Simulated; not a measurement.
**Bi: energies, forces and stress near the listed structure**

A set of self-consistent runs on Bi under random distortions, further strains and shifts, swapped elements, distortions that keep the symmetry, to map its energy surface near the listed cell.

Program: an electronic-structure code. Level of theory: DFT PBE, scalar-relativistic, plane waves, PAW. These are calculated values, not measurements.

**1. The structure to begin with**

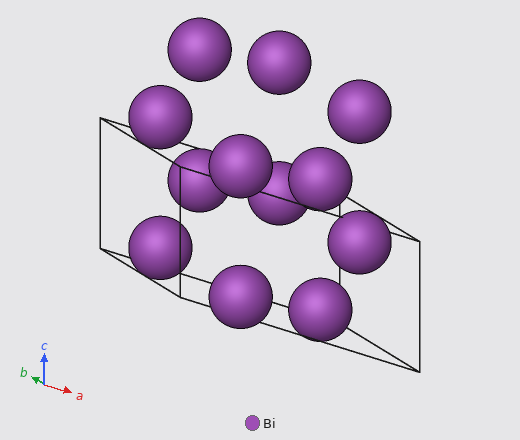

Start, viewed slightly off an axis; bismuth purple. 1×1×2 cells are drawn. The cell drawn here is the conventional one.

As a file:

```
Bi
1.0
     3.33628   -3.05540    0.00000
     3.33628    3.05540    0.00000
    -1.15098    0.00000    3.09291
Bi
2
Direct
  0.25180 0.25180 0.14900
  0.74820 0.74820 0.85100
```

The structure comes from the Crystallography Open Database.

**2. A change within the space group**

Against the listed cell: strain xx, yy, zz, yz, xz, xy = +2.9, -6.9, +1.4, +0.0, -3.8, +0.0 %; atoms moved by 0.06 Å root mean square, at most 0.06 Å.

File input.yaml:

```yaml
crystal:
  lattice:
    - [3.43136398, -2.84549402, -0.1276460728]
    - [3.43136398, 2.84549402, -0.1276460728]
    - [-1.3021176666, 0.0, 3.1805565258]
  atoms:
    - { symbol: Bi, position: [0.2432452966, 0.2432452966, 0.1511993292] }
    - { symbol: Bi, position: [0.7567547034, 0.7567547034, 0.8488006708] }
basis:
  ecutwfc: 420
kpoints:
  mp_grid: { grid: [10, 10, 14] }
hamiltonian:
  xc: pbe
scf:
  occupations: { method: gaussian, width: 0.1 }
output:
  forces: true
  stress: true
  eigenvalues: true
```

Standard output, shortened:

```text
Warning: RAYON_NUM_THREADS=1 ignored (pool sized by the plan → 1); use --threads N
[...]
Pseudopotentials: kind: paw
Pseudopotential: Bi, paw, valence charge 15, recommended cutoff 420 eV (normal), Bi.paw
Functional definition: PBE
[...]
Crystal: 2 atoms, lattice volume = 61.164 Å³
Basis set: ecut = 420 eV, 1203 PW (Γ), exchange–correlation on 60×60×48 points (8 copies of the dense FFT grid, shifted against one another)
Bands: 19, of which v1, the nominal top of the filled ones, is band 15 counted from 1 (14 counted from 0)
Symmetry: 4 space group operations
Space group: C2/m (ITA 12), of the structure as read, at distance tolerance 3.9e-5 Å
k-points: 392 of 1400
[...]
SCF iter   1: F=—  HF=-24792.792771 eV  |F-HF|=—  |Δ(HF+E_count)|=         —  Δρ=1.24e-3  dr2=1.19e-3  ethr=1.77e-3  ⟨swp⟩=5.8  Hψ=35005  notcnv=0
[...]
SCF iter   7: F=-24792.791551 eV  HF=-24792.791551 eV  |F-HF|=7.71e-9  |Δ(HF+E_count)|=   4.50e-8  Δρ=3.84e-6  dr2=8.62e-9  ethr=3.33e-10  ⟨swp⟩=4.6  Hψ=27355  notcnv=0
[...]
SCF converged after 7 iterations
Free energy (F): -24792.791551 eV
[...]
E sigma→0 (E₀):  -24792.789380 eV
Entropy (-TS):   -0.004341 eV (-2.170 meV/atom)
Fermi energy:    11.992392 eV
[...]
--- Forces (eV/Å), atoms counted from 1 ---
  atom   1  Bi     0.05622229     0.00000000     0.40966856
  atom   2  Bi    -0.05622229     0.00000000    -0.40966856
[...]
--- Stress (GPa, compression-positive) ---
        6.181187       0.000000       1.021330
        0.000000      12.008714      -0.000000
        1.021329      -0.000000       4.484793
  P = ⅓ Tr σ = 7.5582 GPa (75.582 kbar)
--- Band table (eV; the first three rows and the last of 392) ---
  k-point 0: bands = ["-11.2198", "-11.0694", "-11.0328", "-10.9922", "-10.9811", "-10.9057", "-10.8396", "-10.8369", "-10.7810", "-10.6514", "-1.8900", "3.6114", "8.4744", "9.3503", "14.8052", "15.1889", "15.2586", "15.7689", "17.3584"]
[...]
```

Wall time 46 s (1 thread of an Arm CPU, shared host); peak memory 0.58 GiB.

**3. A random distortion, cell strained**

What differs from the listed cell: strain xx, yy, zz, yz, xz, xy = +0.7, -0.5, -2.9, +0.8, +1.8, +0.3 %; atoms moved by 0.15 Å root mean square, at most 0.15 Å.

File input.yaml:

```yaml
crystal:
  lattice:
    - [3.3507863156, -3.0324903168, 0.0360660268]
    - [3.3666132876, 3.0497722472, 0.0854412908]
    - [-1.1023926945, 0.0220096746, 2.9823181224]
  atoms:
    - { symbol: Bi, position: [0.2603037546, 0.2250481416, 0.1160795464] }
    - { symbol: Bi, position: [0.7396962454, 0.7749518584, 0.8839204536] }
basis:
  ecutwfc: 420
kpoints:
  mp_grid: { grid: [8, 8, 12] }
hamiltonian:
  xc: pbe
scf:
  occupations: { method: gaussian, width: 0.1 }
output:
  forces: true
  stress: true
  eigenvalues: true
```

Standard output, shortened:

```text
Warning: RAYON_NUM_THREADS=1 ignored (pool sized by the plan → 1); use --threads N
[...]
[... 3 set-up lines as earlier in the session ...]
[...]
Crystal: 2 atoms, lattice volume = 61.327 Å³
Basis set: ecut = 420 eV, 1211 PW (Γ), exchange–correlation on 64×64×48 points (8 copies of the dense FFT grid, shifted against one another)
Bands: 19, of which v1, the nominal top of the filled ones, is band 15 counted from 1 (14 counted from 0)
Symmetry: 2 space group operations
Space group: P-1 (ITA 2), of the structure as read, at distance tolerance 3.9e-5 Å
k-points: 388 of 768
[...]
SCF iter   1: F=—  HF=-24792.744632 eV  |F-HF|=—  |Δ(HF+E_count)|=         —  Δρ=1.16e-3  dr2=8.04e-4  ethr=1.77e-3  ⟨swp⟩=5.9  Hψ=34926  notcnv=0
[...]
SCF iter   7: F=-24792.743905 eV  HF=-24792.743905 eV  |F-HF|=1.09e-8  |Δ(HF+E_count)|=   4.53e-8  Δρ=4.68e-6  dr2=1.21e-8  ethr=3.33e-10  ⟨swp⟩=5.8  Hψ=29425  notcnv=0
[...]
SCF converged after 7 iterations
Free energy (F): -24792.743905 eV
[...]
E sigma→0 (E₀):  -24792.741458 eV
Entropy (-TS):   -0.004895 eV (-2.447 meV/atom)
Fermi energy:    11.981667 eV
[...]
--- Forces (eV/Å), atoms counted from 1 ---
  atom   1  Bi     0.11400741     0.96190546     0.25077582
  atom   2  Bi    -0.11400741    -0.96190546    -0.25077582
[...]
--- Stress (GPa, compression-positive) ---
        5.634913      -0.398710      -1.518504
       -0.398710       9.985379       0.766927
       -1.518504       0.766927       8.953379
  P = ⅓ Tr σ = 8.1912 GPa (81.912 kbar)
--- Band table (eV; the first three rows and the last of 388) ---
  k-point 0: bands = ["-11.2729", "-11.1944", "-11.1508", "-11.0877", "-10.9172", "-10.9147", "-10.9011", "-10.8773", "-10.8333", "-10.7059", "-2.0003", "2.7331", "8.2307", "8.8298", "13.7814", "15.3598", "16.2357", "16.8622", "17.0613"]
[...]
```

It took 41 s on 1 thread of an Arm CPU, shared host; peak memory 0.58 GiB.

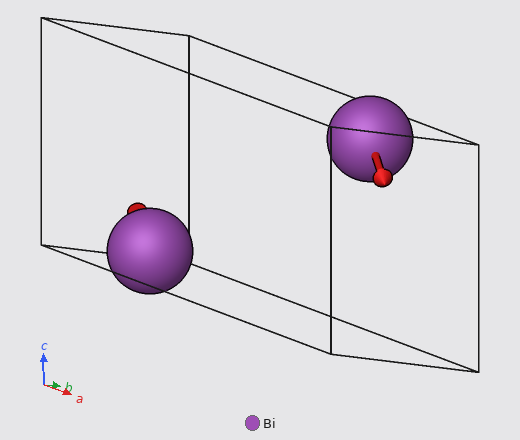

The distorted cell with the forces as red arrows; the longest stands for 1.00 eV/Å.

**4. A distortion of lower symmetry**

What differs from the listed cell: strain xx, yy, zz, yz, xz, xy = -1.6, -3.4, +3.5, +2.1, +0.8, +0.3 %; atoms moved by 0.10 Å root mean square, at most 0.10 Å.

File input.yaml:

```yaml
crystal:
  lattice:
    - [3.2727829944, -2.9406320436, -0.0364596032]
    - [3.2922153384, 2.9618507844, 0.0892395528]
    - [-1.1079612843, 0.0599610423, 3.1917483072]
  atoms:
    - { symbol: Bi, position: [0.2430695701, 0.2579612427, 0.1749676465] }
    - { symbol: Bi, position: [0.7569304299, 0.7420387573, 0.8250323535] }
basis:
  ecutwfc: 420
kpoints:
  mp_grid: { grid: [10, 10, 14] }
hamiltonian:
  xc: pbe
scf:
  occupations: { method: gaussian, width: 0.1 }
output:
  forces: true
  stress: true
  eigenvalues: true
  populations: true
```

Standard output, shortened:

```text
Warning: RAYON_NUM_THREADS=1 ignored (pool sized by the plan → 1); use --threads N
[...]
[... 3 set-up lines as earlier in the session ...]
[...]
Crystal: 2 atoms, lattice volume = 61.986 Å³
Basis set: ecut = 420 eV, 1203 PW (Γ), exchange–correlation on 60×60×48 points (8 copies of the dense FFT grid, shifted against one another)
Bands: 19, of which v1, the nominal top of the filled ones, is band 15 counted from 1 (14 counted from 0)
[... 1 set-up line as earlier in the session ...]
Space group: P-1 (ITA 2), of the structure as read, at distance tolerance 4.0e-5 Å
k-points: 704 of 1400
[...]
SCF iter   1: F=—  HF=-24792.877749 eV  |F-HF|=—  |Δ(HF+E_count)|=         —  Δρ=1.21e-3  dr2=1.16e-3  ethr=1.77e-3  ⟨swp⟩=5.8  Hψ=62922  notcnv=0
[...]
SCF iter   7: F=-24792.876468 eV  HF=-24792.876468 eV  |F-HF|=7.49e-9  |Δ(HF+E_count)|=   7.99e-8  Δρ=3.83e-6  dr2=8.66e-9  ethr=3.33e-10  ⟨swp⟩=5.9  Hψ=56064  notcnv=0
[...]
SCF converged after 7 iterations
Free energy (F): -24792.876468 eV
[...]
E sigma→0 (E₀):  -24792.874166 eV
Entropy (-TS):   -0.004605 eV (-2.302 meV/atom)
Fermi energy:    11.761164 eV
[...]
--- Forces (eV/Å), atoms counted from 1 ---
  atom   1  Bi    -0.02158811    -0.33586861     0.00567629
  atom   2  Bi     0.02158811     0.33586861    -0.00567629
[...]
--- Stress (GPa, compression-positive) ---
        5.824210       0.120708       0.307424
        0.120708       6.014236      -0.901952
        0.307424      -0.901951       3.728047
  P = ⅓ Tr σ = 5.1888 GPa (51.888 kbar)
--- Band table (eV; the first three rows and the last of 704) ---
  k-point 0: bands = ["-11.3776", "-11.2627", "-11.2470", "-11.2410", "-11.1558", "-11.0997", "-11.0535", "-11.0435", "-11.0102", "-10.8905", "-1.9546", "3.0627", "8.4350", "8.9220", "14.3937", "14.8534", "15.4154", "15.9099", "16.4807"]
[...]
--- Löwdin populations: 2 sites ---
  site symbol       q [e]
     0     Bi     14.9591
     1     Bi     14.9591
  spilling = 0.002724 (of n_electrons = 30.000000)
```

Run time: 92 s. Hardware: 1 thread of an Arm CPU, shared host; peak memory 0.79 GiB.

Site by site:

```tsv
atom	Löwdin electrons
Bi1	14.96
Bi2	14.96
```

**5. A change within the space group**

What differs from the listed cell: strain xx, yy, zz, yz, xz, xy = -2.2, +0.4, -3.0, +0.0, +1.1, +0.0 %; atoms moved by 0.10 Å root mean square, at most 0.10 Å.

File input.yaml:

```yaml
crystal:
  lattice:
    - [3.261547328, -3.067193844, 0.0376666012]
    - [3.261547328, 3.067193844, 0.0376666012]
    - [-1.0902790941, 0.0, 2.987499285]
  atoms:
    - { symbol: Bi, position: [0.2472837287, 0.2472837287, 0.1748834367] }
    - { symbol: Bi, position: [0.7527162713, 0.7527162713, 0.8251165633] }
basis:
  ecutwfc: 420
kpoints:
  mp_grid: { grid: [10, 10, 14] }
hamiltonian:
  xc: pbe
scf:
  occupations: { method: gaussian, width: 0.1 }
output:
  forces: true
  stress: true
  eigenvalues: true
```

Standard output, shortened:

```text
Warning: RAYON_NUM_THREADS=1 ignored (pool sized by the plan → 1); use --threads N
[...]
[... 3 set-up lines as earlier in the session ...]
[...]
Crystal: 2 atoms, lattice volume = 60.025 Å³
Basis set: ecut = 420 eV, 1181 PW (Γ), exchange–correlation on 60×60×48 points (8 copies of the dense FFT grid, shifted against one another)
Bands: 19, of which v1, the nominal top of the filled ones, is band 15 counted from 1 (14 counted from 0)
[... 2 set-up lines as earlier in the session ...]
k-points: 392 of 1400
[...]
SCF iter   1: F=—  HF=-24792.795516 eV  |F-HF|=—  |Δ(HF+E_count)|=         —  Δρ=1.36e-3  dr2=1.51e-3  ethr=1.77e-3  ⟨swp⟩=5.7  Hψ=34422  notcnv=0
[...]
SCF iter   7: F=-24792.794161 eV  HF=-24792.794161 eV  |F-HF|=1.05e-8  |Δ(HF+E_count)|=   6.94e-8  Δρ=4.49e-6  dr2=1.09e-8  ethr=3.33e-10  ⟨swp⟩=6.0  Hψ=31728  notcnv=0
[...]
SCF converged after 7 iterations
Free energy (F): -24792.794161 eV
[...]
E sigma→0 (E₀):  -24792.791861 eV
Entropy (-TS):   -0.004600 eV (-2.300 meV/atom)
Fermi energy:    12.294894 eV
[...]
--- Forces (eV/Å), atoms counted from 1 ---
  atom   1  Bi     0.22555141    -0.00000000    -0.10039813
  atom   2  Bi    -0.22555141     0.00000000     0.10039813
[...]
--- Stress (GPa, compression-positive) ---
       10.129154       0.000000      -0.044291
        0.000000       3.930580      -0.000000
       -0.044291      -0.000000       9.565285
  P = ⅓ Tr σ = 7.8750 GPa (78.750 kbar)
--- Band table (eV; the first three rows and the last of 392) ---
  k-point 0: bands = ["-10.9042", "-10.8127", "-10.8118", "-10.7302", "-10.6131", "-10.5843", "-10.5194", "-10.5141", "-10.4952", "-10.3722", "-1.6670", "3.1079", "8.7790", "8.9075", "14.7310", "15.8692", "16.0315", "16.9527", "17.6421"]
[...]
```

Run time: 42 s. Hardware: 1 thread of an Arm CPU, shared host; peak memory 0.58 GiB.

[end of part 1 of 2]
